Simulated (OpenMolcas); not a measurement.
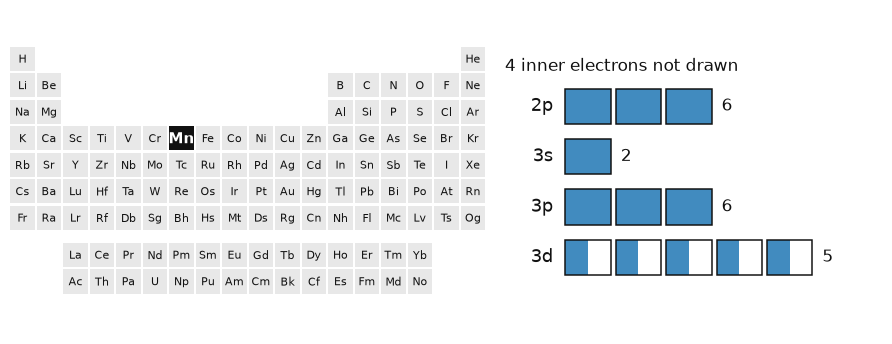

Left, the place of manganese in the periodic table; right, the outer shells of the leading configuration of the lowest level: a box for each of the 2l + 1 orbitals, shaded by the share of the shell that is filled, with the electron count at the right.

# Run report: Mn²⁺, multiconfigurational calculation (part 1 of 2)

- system: Mn²⁺, among 5 point charges of −0.5 e at 1.83 Å, trigonal bipyramid (D3h), axial distortion 1.15, whose field is part of the energies.
- method: state-averaged CASSCF, active space 5 electrons in the shell 3d, basis ANO-RCC-VTZP, DKH2 scalar Hamiltonian, spin-orbit coupling by RASSI with atomic mean-field integrals (OpenMolcas)

Output (extracts):
```
--- SEWARD ---
Basis set label: MN.ANO-RCC...6S5P3D2F1G.

      Electronic valence basis set:
      ------------------
      Associated Effective Charge  25.000000 au
      Associated Actual Charge     25.000000 au
      Nuclear Model: Point charge

      Shell  nPrim  nBasis  Cartesian Spherical Contaminant
         s      21       6        X
         p      15       5        X
         d      10       3                 X
         f       6       2                 X
         g       4       1                 X
                  Relativistic Douglas-Kroll-Hess integrals:
                    - DKH order of Hamiltonian: 2
                    - DKH order of Properties : 0
                  Atomic mean-field integrals
--- RASSCF ---
Wave function specifications:
      -----------------------------

      Number of closed shell electrons          18
      Number of electrons in active shells       5
      Max number of holes in RAS1 space          0
      Max nr of electrons in RAS3 space          0
      Number of inactive orbitals                9
      Number of active orbitals                  5
      Number of secondary orbitals              45
      Spin quantum number                      2.5
      State symmetry                             1
Orbital specifications:
      -----------------------

      Symmetry species                           1
                                                 a
      Frozen orbitals                            0
      Inactive orbitals                          9
      Active orbitals                            5
      RAS1 orbitals                              0
      RAS2 orbitals                              5
      RAS3 orbitals                              0
      Secondary orbitals                        45
      Deleted orbitals                           0
      Number of basis functions                 59
      Number of CSFs                             1
      Number of root(s) required                 1
      Iter CI   SX   CI       RASSCF       Energy    max ROT     max BLB   max BLB  Level Ln srch  Step   QN
          iter iter root      energy       change     param      element    value   shift minimum  type update
 Nr of preliminary CI iterations:   1
      Total energies have been shifted. Add                -1000.00 au
        1   1   13    1  -157.94936321    0.00E+00  -8.36E-02   12  29 1  1.04E-01*  0.21   0.00    SX    NO
        2   1   12    1  -157.97380477   -2.44E-02* -2.42E-02    9  23 1  1.02E-01*  0.34   0.00    SX    NO
        3   1   12    1  -157.97819634   -4.39E-03* -1.40E-02    8  22 1 -4.56E-02*  0.27   0.00    SX    NO
        4   1   12    1  -157.97934956   -1.15E-03*  7.89E-03    9  23 1  2.81E-02*  0.31   0.00    SX    NO
        5   1   11    1  -157.97973262   -3.83E-04* -2.79E-03    8  22 1 -1.52E-02*  0.28   0.64    QN   YES
        6   1    8    1  -157.97990259   -1.70E-04* -1.45E-04   10  22 1  1.59E-04*  0.29   1.01    QN   YES
        7   1    7    1  -157.97990271   -1.16E-07* -7.09E-05   10  22 1  6.13E-05   0.29   1.49    LS   YES
        8   1    7    1  -157.97990272   -1.40E-08* -1.64E-05    9  23 1  5.74E-05   0.29   1.00    QN   YES
        9   1    5    1  -157.97990273   -3.82E-09  -3.76E-06    8  10 1 -4.54E-06   0.29   1.12    QN   YES
      Convergence after  9 iterations
       10   1    5    1  -157.97990273   -9.25E-11  -3.76E-06    7  21 1 -1.45E-06   0.29   1.12    QN   YES
      Natural orbitals and occupation numbers for root  1
      sym 1:   1.000000   1.000000   1.000000   1.000000   1.000000
::    RASSCF root number  1 Total energy:  -1157.97990273
--- RASSCF ---
Wave function specifications:
      -----------------------------

      Number of closed shell electrons          18
      Number of electrons in active shells       5
      Max number of holes in RAS1 space          0
      Max nr of electrons in RAS3 space          0
      Number of inactive orbitals                9
      Number of active orbitals                  5
      Number of secondary orbitals              45
      Spin quantum number                      1.5
      State symmetry                             1
Orbital specifications:
      -----------------------

      Symmetry species                           1
                                                 a
      Frozen orbitals                            0
      Inactive orbitals                          9
      Active orbitals                            5
      RAS1 orbitals                              0
      RAS2 orbitals                              5
      RAS3 orbitals                              0
      Secondary orbitals                        45
      Deleted orbitals                           0
      Number of basis functions                 59
      Number of CSFs                            24
      Number of root(s) required                24
      Iter CI   SX   CI       RASSCF       Energy    max ROT     max BLB   max BLB  Level Ln srch  Step   QN
          iter iter root      energy       change     param      element    value   shift minimum  type update
 Nr of preliminary CI iterations:   1
      Total energies have been shifted. Add                -1000.00 au
        1   1   11    0  -157.79298424    0.00E+00   1.73E-02   14  31 1 -2.16E-02*  0.29   0.00    SX    NO
        2   1   11    0  -157.79433517   -1.35E-03*  3.26E-03    9  22 1 -2.23E-02*  0.27   0.00    SX    NO
        3   1   10    0  -157.79450275   -1.68E-04*  3.15E-03    7  23 1  7.80E-03*  0.28   0.00    SX    NO
        4   1   10    0  -157.79454919   -4.64E-05* -1.58E-03    9  22 1 -5.95E-03*  0.27   0.00    SX    NO
        5   1   10    0  -157.79456430   -1.51E-05*  6.30E-04    7  23 1  3.17E-03*  0.27   0.63    QN   YES
        6   1    7    0  -157.79457235   -8.05E-06*  1.63E-05    8  21 1 -4.17E-05   0.27   1.01    QN   YES
        7   1    6    0  -157.79457236   -5.78E-09  -8.38E-06    8  21 1 -1.63E-05   0.27   1.36    QN   YES
      Convergence after  7 iterations
        8   1    6    0  -157.79457236   -4.98E-10  -8.38E-06   10  22 1  7.80E-07   0.27   1.36    QN   YES
      Natural orbitals and occupation numbers for root  1
      sym 1:   0.955741   1.364022   0.633734   1.044259   1.002243
      Natural orbitals and occupation numbers for root  2
      sym 1:   0.955741   1.044259   0.633734   1.364022   1.002243
      Natural orbitals and occupation numbers for root  3
      sym 1:   0.958778   1.041222   1.000000   1.041222   0.958778
::    RASSCF root number  1 Total energy:  -1157.83454948
::    RASSCF root number  2 Total energy:  -1157.83454948
::    RASSCF root number  3 Total energy:  -1157.83391410
::    RASSCF root number  4 Total energy:  -1157.83388855
::    RASSCF root number  5 Total energy:  -1157.83365511
::    RASSCF root number  6 Total energy:  -1157.83365511
::    RASSCF root number  7 Total energy:  -1157.83338750
::    RASSCF root number  8 Total energy:  -1157.83338750
::    RASSCF root number  9 Total energy:  -1157.83334130
::    RASSCF root number 10 Total energy:  -1157.81117095
::    RASSCF root number 11 Total energy:  -1157.81010363
::    RASSCF root number 12 Total energy:  -1157.81010363
::    RASSCF root number 13 Total energy:  -1157.79843230
::    RASSCF root number 14 Total energy:  -1157.79843230
::    RASSCF root number 15 Total energy:  -1157.79791323
::    RASSCF root number 16 Total energy:  -1157.79791323
::    RASSCF root number 17 Total energy:  -1157.79763691
::    RASSCF root number 18 Total energy:  -1157.73574649
::    RASSCF root number 19 Total energy:  -1157.73521144
::    RASSCF root number 20 Total energy:  -1157.73521109
::    RASSCF root number 21 Total energy:  -1157.73474704
::    RASSCF root number 22 Total energy:  -1157.73474704
::    RASSCF root number 23 Total energy:  -1157.73401960
::    RASSCF root number 24 Total energy:  -1157.73401960
--- RASSCF ---
Wave function specifications:
      -----------------------------

      Number of closed shell electrons          18
      Number of electrons in active shells       5
      Max number of holes in RAS1 space          0
      Max nr of electrons in RAS3 space          0
      Number of inactive orbitals                9
      Number of active orbitals                  5
      Number of secondary orbitals              45
      Spin quantum number                      0.5
      State symmetry                             1
Orbital specifications:
      -----------------------

      Symmetry species                           1
                                                 a
      Frozen orbitals                            0
      Inactive orbitals                          9
      Active orbitals                            5
      RAS1 orbitals                              0
      RAS2 orbitals                              5
      RAS3 orbitals                              0
      Secondary orbitals                        45
      Deleted orbitals                           0
      Number of basis functions                 59
      Number of CSFs                            75
      Number of root(s) required                75
      Iter CI   SX   CI       RASSCF       Energy    max ROT     max BLB   max BLB  Level Ln srch  Step   QN
          iter iter root      energy       change     param      element    value   shift minimum  type update
 Nr of preliminary CI iterations:   1
      Total energies have been shifted. Add                -1000.00 au
        1   1   11    0  -157.68433848    0.00E+00   9.83E-03   12  29 1 -1.30E-02*  0.27   0.00    SX    NO
        2   1   10    0  -157.68483593   -4.97E-04*  2.04E-03    9  22 1 -1.37E-02*  0.26   0.00    SX    NO
        3   1   10    0  -157.68489928   -6.34E-05* -1.91E-03    7  23 1  5.14E-03*  0.26   0.00    SX    NO
        4   1   10    0  -157.68491805   -1.88E-05*  1.02E-03    9  22 1 -3.93E-03*  0.26   0.00    SX    NO
        5   1   10    0  -157.68492464   -6.59E-06* -4.06E-04    7  23 1  2.19E-03*  0.26   0.62    QN   YES
        6   1    6    0  -157.68492852   -3.88E-06* -1.17E-05    8  21 1 -2.49E-05   0.26   1.00    QN   YES
        7   1    5    0  -157.68492852   -1.94E-09  -6.32E-06    8  21 1 -8.89E-06   0.26   1.39    QN   YES
      Convergence after  7 iterations
        8   1    5    0  -157.68492852   -1.89E-10  -6.32E-06   10  22 1  5.89E-07   0.26   1.39    QN   YES
      Natural orbitals and occupation numbers for root  1
      sym 1:   1.005708   1.176484   0.776292   1.177076   0.864440
      Natural orbitals and occupation numbers for root  2
      sym 1:   0.864441   1.176484   0.776292   1.177076   1.005708
      Natural orbitals and occupation numbers for root  3
      sym 1:   1.005434   1.032256   0.862251   1.128796   0.971263
::    RASSCF root number  1 Total energy:  -1157.77262491
::    RASSCF root number  2 Total energy:  -1157.77262491
::    RASSCF root number  3 Total energy:  -1157.77228640
::    RASSCF root number  4 Total energy:  -1157.77228640
::    RASSCF root number  5 Total energy:  -1157.77222377
::    RASSCF root number  6 Total energy:  -1157.77220510
::    RASSCF root number  7 Total energy:  -1157.77220510
::    RASSCF root number  8 Total energy:  -1157.77218752
::    RASSCF root number  9 Total energy:  -1157.77200946
::    RASSCF root number 10 Total energy:  -1157.77194823
::    RASSCF root number 11 Total energy:  -1157.77194813
::    RASSCF root number 12 Total energy:  -1157.77152304
::    RASSCF root number 13 Total energy:  -1157.77152304
::    RASSCF root number 14 Total energy:  -1157.74622350
::    RASSCF root number 15 Total energy:  -1157.74622350
::    RASSCF root number 16 Total energy:  -1157.74578463
::    RASSCF root number 17 Total energy:  -1157.74578463
::    RASSCF root number 18 Total energy:  -1157.74387724
::    RASSCF root number 19 Total energy:  -1157.73970091
::    RASSCF root number 20 Total energy:  -1157.73963570
::    RASSCF root number 21 Total energy:  -1157.73943949
::    RASSCF root number 22 Total energy:  -1157.73837216
::    RASSCF root number 23 Total energy:  -1157.73837216
::    RASSCF root number 24 Total energy:  -1157.73752772
::    RASSCF root number 25 Total energy:  -1157.73752772
::    RASSCF root number 26 Total energy:  -1157.72483553
::    RASSCF root number 27 Total energy:  -1157.72483553
::    RASSCF root number 28 Total energy:  -1157.72480353
::    RASSCF root number 29 Total energy:  -1157.72478587
::    RASSCF root number 30 Total energy:  -1157.72431066
```

(Continued in part 2.) Outcome of the run: converged.

Time and hardware: the OpenMolcas run behind this took 28 s on one thread (processor not recorded).
